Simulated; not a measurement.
**Monolayer MnGa2S4: surface electronic structure**

How far below the vacuum do the levels of monolayer MnGa2S4 lie, and where along the normal do they sit?

Main program and level: unnamed code; DFT, PBEsol, plane-wave PAW, default files, scalar-relativistic.

## Step 1: The structure

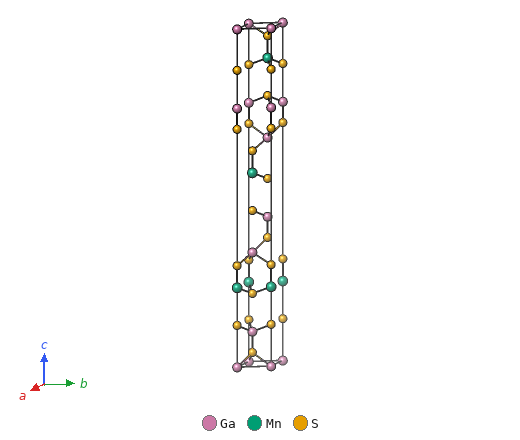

The starting structure, seen slightly off an axis (gallium pink, manganese teal, sulfur orange). This picture shows the conventional cell, with its axes. Bonds to atoms that aren't drawn are left out. Some periodic images of atoms are drawn too.

## Step 2: The crystal that the slab is cut from

The crystal itself, as given and without relaxation, is the reference for what the surface changes.

input.yaml reads:

```yaml
crystal:
  lattice:
    - [1.8724448768, 1.0810565537, 12.4020845841]
    - [-1.8724448768, 1.0810565537, 12.4020845841]
    - [0.0, -2.1621131073, 12.4020845841]
  atoms:
    - { symbol: Ga, position: [0.235073, 0.235073, 0.235073] }
    - { symbol: Ga, position: [0.00075, 0.00075, 0.00075] }
    - { symbol: Mn, position: [0.765354, 0.765354, 0.765354], spin: 4.0 }
    - { symbol: S, position: [0.296453, 0.296453, 0.296453] }
    - { symbol: S, position: [0.699893, 0.699893, 0.699893] }
    - { symbol: S, position: [0.87663, 0.87663, 0.87663] }
    - { symbol: S, position: [0.121848, 0.121848, 0.121848] }
magnetization:
  spin_polarized: true
kpoints:
  mp_grid: { grid: [8, 8, 8] }
scf:
  occupations: { method: fermi_dirac, width: 0.05 }
  n_extra_bands: 4
hamiltonian:
  xc: pbesol
  pseudopotentials: { kind: paw }
output:
  forces: true
  stress: true
```

Run with:

```console
$ dft run input.yaml --threads 4 --pin off --max-ram 12288MiB --backend cpu --events-out ev --progress --plain --runs-dir out
```

Numbers of over 12 decimals in the logs are rounded to 6 here.

The program printed:

```text
Warning: the band count 37 (scf.n_extra_bands) hosts the net moment |M| = 4.0000 μB (N_el = 65) but caps the reachable moment at 2·n_bands − N_el = 9.0000 μB, below the 42 bands that the automatic rule leaves for it — a moment growing past the seed, or the majority channel's smearing tail, pins there with fewer empty majority states than that count leaves; raise or omit scf.n_extra_bands unless the cap is intended
basis.fft_grid_basis auto: the FFT boxes are laid along the combinations [[1, 0, -1], [0, 1, -1], [0, 0, 1]] of the cell's own vectors, 3.745, 3.745 and 12.589 Å long. The dense box has 27×27×90 points. Along the cell's own vectors, as sized, it would have 90×90×90, 11.11 times as many. Of the 6 symmetry operations that the crystal satisfies within crystal.symmetry.tolerance (time reversal apart; of a slab, those tha [...]
scf.n_extra_bands = 4 over 33 filled bands (N_el = 65.0): the run solves 37 bands
Engine: dft, x86_64-unknown-linux-gnu
Pseudopotentials: kind: paw
Pseudopotential: Ga, paw, valence charge 13, recommended cutoff 420 eV (normal), Ga.paw
Pseudopotential: Mn, paw, valence charge 15, recommended cutoff 420 eV (normal), Mn.paw
Pseudopotential: S, paw, valence charge 6, recommended cutoff 420 eV (normal), S.paw
Functional definition: PBEsol
  exchange = pbesol_x
  correlation = pbesol_c
Crystal: 7 atoms, lattice volume = 150.627 Å³
Basis set: ecut = 420 eV, 2951 PW (Γ), FFT grids on a1−a3, a2−a3, a3, exchange–correlation on 54×54×180 points (8 copies of the dense FFT grid, shifted against one another)
Bands: 37, of which v1, the nominal top of the filled ones, is band 33 counted from 1 (32 counted from 0)
Symmetry: 6 space group operations
Space group: R3m (ITA 160), of the structure as read, at distance tolerance 5.3e-5 Å
Magnetic group: BNS 160.65 (UNI 1295), of the structure as read, at distance tolerance 5.3e-5 Å
k-points: 65 of 512 (time reversal used)
Non-local potential: Ga, projectors of the file, l = 0: 2, l = 1: 2, l = 2: 3, l = 3: 1
Non-local potential: Mn, projectors of the file, l = 0: 3, l = 1: 2, l = 2: 3, l = 3: 1
Non-local potential: S, projectors of the file, l = 0: 2, l = 1: 2, l = 2: 2
PAW form: soft (Blöchl's): semilocal exchange-correlation on the pseudo side does not see the compensation charge
PAW frozen core: Ga, regenerated for the run's functional, and the local potential with it (the file was generated under x = pbe(κ = 0.804, μ = 0.219515), c = pbe(β = 0.066725))
PAW frozen core: Mn, regenerated for the run's functional, and the local potential with it (the file was generated under x = pbe(κ = 0.804, μ = 0.219515), c = pbe(β = 0.066725))
PAW frozen core: S, regenerated for the run's functional, and the local potential with it (the file was generated under x = pbe(κ = 0.804, μ = 0.219515), c = pbe(β = 0.066725))
PAW one-centre angular grid: Ga, 590 points (default); XC on 64 Gauss nodes
PAW one-centre angular grid: Mn, 590 points (default); XC on 64 Gauss nodes
PAW one-centre angular grid: S, 110 points (default); XC on 64 Gauss nodes
Initial density: superposition of atomic densities (chi_scale 0.1, normalization cell, long waves kept (reshape's long-wave potential 0.83 eV rms))
Starting moments: Σ|m| = 4 μB on 1 of 7 sites
Initial wavefunctions: pseudopotential atomic-orbital guess
Functional: x = pbesol(κ = 0.804, μ = 0.123457), c = pbesol(β = 0.046)
SCF iter   1: F=—  HF=-14899.869086 eV  |F-HF|=—  |Δ(HF+E_count)|=         —  Δρ=4.09e-2 (↑4.09e-2 ↓1.87e-2)  dr2=1.51e1  dr2_m=5.82e-1  M=4.865 μB ∫|m|=4.866 μB  β_m=0.30  ethr=3.10e-3  ⟨swp⟩=6.5  Hψ=20098  notcnv=0
Mixer restart at iter 1: flushing history
preconditioner: auto → Kerker (q_TF=auto, 2.372 Å⁻¹)  [metal: Δε(μ)=0.091 eV  Ē_g=9.451 eV  σ=0.050 eV  W_gap=0.39  n_scr=44 (ndim 8)  ℏωp=22.8 eV  f_vac=0.020  D(μ)=2.37/eV (n_scr^D=6)]
spin=Collinear: Kerker preconditioning applied to the charge; magnetization (m = ρ↑ − ρ↓) channel mixes plain (no charge-response kernel on spin).
SCF iter   2: F=—  HF=-14899.756327 eV  |F-HF|=—  |Δ(HF+E_count)|=   1.13e-1  Δρ=2.29e-2 (↑2.29e-2 ↓1.52e-2)  dr2=9.46e0  dr2_m=1.74e-1  M=4.853 μB ∫|m|=4.855 μB  β_m=0.51  ethr=3.10e-3  ⟨swp⟩=2.8  Hψ=9544  notcnv=0  defer=18
SCF iter   3: F=—  HF=-14899.214749 eV  |F-HF|=—  |Δ(HF+E_count)|=   5.42e-1  Δρ=8.29e-3 (↑6.71e-3 ↓8.29e-3)  dr2=4.98e0  dr2_m=3.87e-3  M=4.752 μB ∫|m|=4.758 μB  β_m=0.54  ethr=3.10e-3  ⟨swp⟩=2.7  Hψ=7709  notcnv=0  defer=18
SCF iter   4: F=—  HF=-14898.620021 eV  |F-HF|=—  |Δ(HF+E_count)|=   5.95e-1  Δρ=7.91e-3 (↑7.91e-3 ↓5.11e-3)  dr2=2.13e0  dr2_m=2.61e-2  M=4.692 μB ∫|m|=4.716 μB  β_m=0.77  ethr=3.10e-3  ⟨swp⟩=2.3  Hψ=6859  notcnv=0  defer=13
SCF iter   5: F=—  HF=-14898.419816 eV  |F-HF|=—  |Δ(HF+E_count)|=   2.00e-1  Δρ=4.62e-3 (↑4.62e-3 ↓3.61e-3)  dr2=3.32e-1  dr2_m=5.09e-3  M=4.435 μB ∫|m|=4.539 μB  β_m=0.87  ethr=3.10e-3  ⟨swp⟩=2.4  Hψ=6592  notcnv=0  defer=5
SCF iter   6: F=—  HF=-14898.418347 eV  |F-HF|=—  |Δ(HF+E_count)|=   1.47e-3  Δρ=2.40e-3 (↑2.40e-3 ↓2.30e-3)  dr2=2.68e-1  dr2_m=2.63e-3  M=4.496 μB ∫|m|=4.594 μB  β_m=0.81  ethr=5.11e-4  ⟨swp⟩=2.2  Hψ=9094  notcnv=0
SCF iter   7: F=—  HF=-14898.380742 eV  |F-HF|=—  |Δ(HF+E_count)|=   3.76e-2  Δρ=2.51e-3 (↑2.51e-3 ↓1.88e-3)  dr2=6.87e-2  dr2_m=4.16e-4  M=4.437 μB ∫|m|=4.548 μB  β_m=0.74  ethr=4.12e-4  ⟨swp⟩=2.2  Hψ=9293  notcnv=0
SCF iter   8: F=—  HF=-14898.377559 eV  |F-HF|=—  |Δ(HF+E_count)|=   3.18e-3  Δρ=1.68e-3 (↑1.68e-3 ↓1.16e-3)  dr2=2.89e-2  dr2_m=2.02e-3  M=4.409 μB ∫|m|=4.522 μB  β_m=0.73  ethr=1.06e-4  ⟨swp⟩=2.7  Hψ=9815  notcnv=0
SCF iter   9: F=—  HF=-14898.375774 eV  |F-HF|=—  |Δ(HF+E_count)|=   1.79e-3  Δρ=3.35e-4 (↑3.35e-4 ↓3.27e-4)  dr2=4.87e-3  dr2_m=1.34e-5  M=4.435 μB ∫|m|=4.534 μB  β_m=0.87  ethr=4.45e-5  ⟨swp⟩=1.8  Hψ=5683  notcnv=0
SCF iter  10: F=—  HF=-14898.375702 eV  |F-HF|=—  |Δ(HF+E_count)|=   7.16e-5  Δρ=7.06e-4 (↑7.06e-4 ↓2.88e-4)  dr2=5.91e-3  dr2_m=7.35e-5  M=4.433 μB ∫|m|=4.530 μB  β_m=0.83  ethr=7.49e-6  ⟨swp⟩=2.3  Hψ=6693  notcnv=0
SCF iter  11: F=—  HF=-14898.375697 eV  |F-HF|=—  |Δ(HF+E_count)|=   4.72e-6  Δρ=7.16e-4 (↑7.16e-4 ↓1.44e-4)  dr2=1.71e-3  dr2_m=1.85e-4  M=4.452 μB ∫|m|=4.544 μB  β_m=0.67  ethr=7.49e-6  ⟨swp⟩=2.3  Hψ=8276  notcnv=0
SCF iter  12: F=—  HF=-14898.375462 eV  |F-HF|=—  |Δ(HF+E_count)|=   2.36e-4  Δρ=2.01e-4 (↑2.01e-4 ↓7.84e-5)  dr2=2.52e-4  dr2_m=1.96e-5  M=4.450 μB ∫|m|=4.542 μB  β_m=0.83  ethr=2.63e-6  ⟨swp⟩=2.0  Hψ=8239  notcnv=0
SCF iter  13: F=—  HF=-14898.375439 eV  |F-HF|=—  |Δ(HF+E_count)|=   2.28e-5  Δρ=4.01e-5 (↑3.84e-5 ↓4.01e-5)  dr2=4.02e-5  dr2_m=3.41e-8  M=4.450 μB ∫|m|=4.541 μB  β_m=0.81  ethr=3.87e-7  ⟨swp⟩=2.3  Hψ=6437  notcnv=0
SCF iter  14: F=—  HF=-14898.375446 eV  |F-HF|=—  |Δ(HF+E_count)|=   7.23e-6  Δρ=4.02e-5 (↑4.02e-5 ↓2.63e-5)  dr2=1.91e-5  dr2_m=1.86e-7  M=4.451 μB ∫|m|=4.542 μB  β_m=0.72  ethr=6.18e-8  ⟨swp⟩=2.2  Hψ=8485  notcnv=0
SCF iter  15: F=—  HF=-14898.375448 eV  |F-HF|=—  |Δ(HF+E_count)|=   1.42e-6  Δρ=2.78e-5 (↑2.78e-5 ↓1.35e-5)  dr2=5.31e-6  dr2_m=1.01e-7  M=4.451 μB ∫|m|=4.542 μB  β_m=0.79  ethr=2.94e-8  ⟨swp⟩=2.0  Hψ=8525  notcnv=0
SCF iter  16: F=—  HF=-14898.375449 eV  |F-HF|=—  |Δ(HF+E_count)|=   1.22e-6  Δρ=7.89e-6 (↑7.59e-6 ↓7.89e-6)  dr2=8.48e-7  dr2_m=2.61e-9  M=4.451 μB ∫|m|=4.542 μB  β_m=0.69  ethr=8.17e-9  ⟨swp⟩=2.0  Hψ=7862  notcnv=0
SCF iter  17: F=—  HF=-14898.375449 eV  |F-HF|=—  |Δ(HF+E_count)|=   2.00e-8  Δρ=6.28e-6 (↑6.28e-6 ↓6.03e-6)  dr2=3.99e-7  dr2_m=1.15e-9  M=4.451 μB ∫|m|=4.542 μB  β_m=0.71  ethr=1.30e-9  ⟨swp⟩=2.0  Hψ=8521  notcnv=0
SCF iter  18: F=-14898.375449 eV  HF=-14898.375449 eV  |F-HF|=4.15e-10  |Δ(HF+E_count)|=   1.13e-7  Δρ=2.47e-6 (↑2.47e-6 ↓1.67e-6)  dr2=5.35e-8  dr2_m=6.25e-10  M=4.451 μB ∫|m|=4.542 μB  ethr=1.54e-10  ⟨swp⟩=2.2  Hψ=17438  notcnv=0
SCF 1 converged in 18 iterations: F = -14898.375449 eV  dr2 = 5.35e-8
  greatest PAW one-centre occupation: 1.002 electrons in one spin orbital (limit 2), on the Mn atom at site 2 (counted from 0), in its partial waves of l = 1
SCF converged after 18 iterations
Magnetization: 4.4509 μB (34.7254 up, 30.2746 down)
Absolute magnetization: 4.5381 μB (∫|ρ↑−ρ↓|, with the PAW one-centre terms)
Spin contamination: 0.1552 ħ² per cell (⟨S²⟩ above its minimum at these occupations)
Per-site moments (μB) at R_I (Å): [(0.00547504, 0.942034), (-0.00764754, 1.021700), (3.754272, 0.960097), (0.00560855, 0.942034), (0.010739, 1.004668), (0.00790206, 0.971569), (0.055893, 0.960097)]
Free energy (F): -14898.375449 eV
Harris-Foulkes:  -14898.375449 eV  (|F-HF|=4.15e-10)
Internal energy: -14898.357832 eV  (E = F + TS)
E sigma→0 (E₀):  -14898.366641 eV
Entropy (-TS):   -0.017617 eV (-2.517 meV/atom)
Fermi energy:    7.023418 eV
--- Per-component energies (eV) ---
  E_band       = -536.120342
  E_kinetic    = 952.542376
  E_local      = -8124.271371  (includes V_loc(G=0)·N_el)
  E_nonlocal   = 1221.605402
  E_hartree    = 3586.306982
  E_xc         = -628.100160
  E_vxc        = -602.686926  (∫ρ·V_xc dr)
  E_paw        = -7515.971790  (= ΣΔE_a)
  E_vpaw       = -1155.916395  (= ΣTr[D̂ρ^β])
  E_aug_tail   = -0.000244  (compensation charges beyond the density's cutoff)
  E_ewald      = -4392.612430
  E_core_change = 2.143403  (= ΣΔE_core)
  E_smearing   = -0.017617  (= −TS)
  E_closure    = -0.000000  (closes the sum)
  Σ components = -14898.375449   (vs F -14898.375449, Δ=0.00e0)
--- Forces (eV/Å), atoms counted from 1 ---
  atom   1  Ga     0.00000000     0.00000000     0.30448779
  atom   2  Ga     0.00000000    -0.00000000    -0.04240190
  atom   3  Mn    -0.00000000    -0.00000000    -0.05754636
  atom   4  S      0.00000000    -0.00000000    -0.15634143
  atom   5  S     -0.00000000     0.00000000     0.11879423
  atom   6  S     -0.00000000     0.00000000     0.05463380
  atom   7  S     -0.00000000    -0.00000000    -0.22160795
  max |Σ_I F_I| component: 1.82e-5 eV/Å
--- Stress (GPa, compression-positive) ---
       -3.841832       0.000000      -0.000000
        0.000000      -3.841832       0.000000
       -0.000000       0.000000      -3.090404
  P = ⅓ Tr σ = -3.5914 GPa (-35.914 kbar)
```

Wall time 16 s (4 threads of AMD EPYC 9R45, shared host); peak memory 0.95 GiB; 44 s of CPU time.

Numbers from this step:

```yaml
free_energy: -14898.3754 eV
energy_at_zero_smearing: -14898.3666 eV
smearing_term_ts: 0.01762 eV
fermi_energy: 7.023 eV
magnetization: 4.451 μB
absolute_magnetization: 4.538 μB
site_moments: 0.005475, -0.007648, 3.754, 0.005609, 0.01074, 0.007902, 0.05589 μB
symmetry_operations: 6
pressure: -3.591 GPa
```

At this lattice the functional leaves a pressure of -3.6 GPa, which narrows the bands against the functional's own equilibrium.

The run ends at a pressure of -3.59 GPa, with forces up to 0.30 eV/Å.

(Part 1 of 5 ends here.)

[Logs are printed without paths, hosts, clocks, repeated set-up lines and the standing remarks that a program may print on its own settings, such as how far it seeks lower states.]

[Hosts, paths, dates, database ids (printed as entryN), source tags and the programs' standing remarks are cut or masked in the printed files.]

[Maps of the electrostatic potential energy from the program leave out the sawtooth potential of an applied field or a dipole correction, so their vacuum need not be flat; work functions include it.]
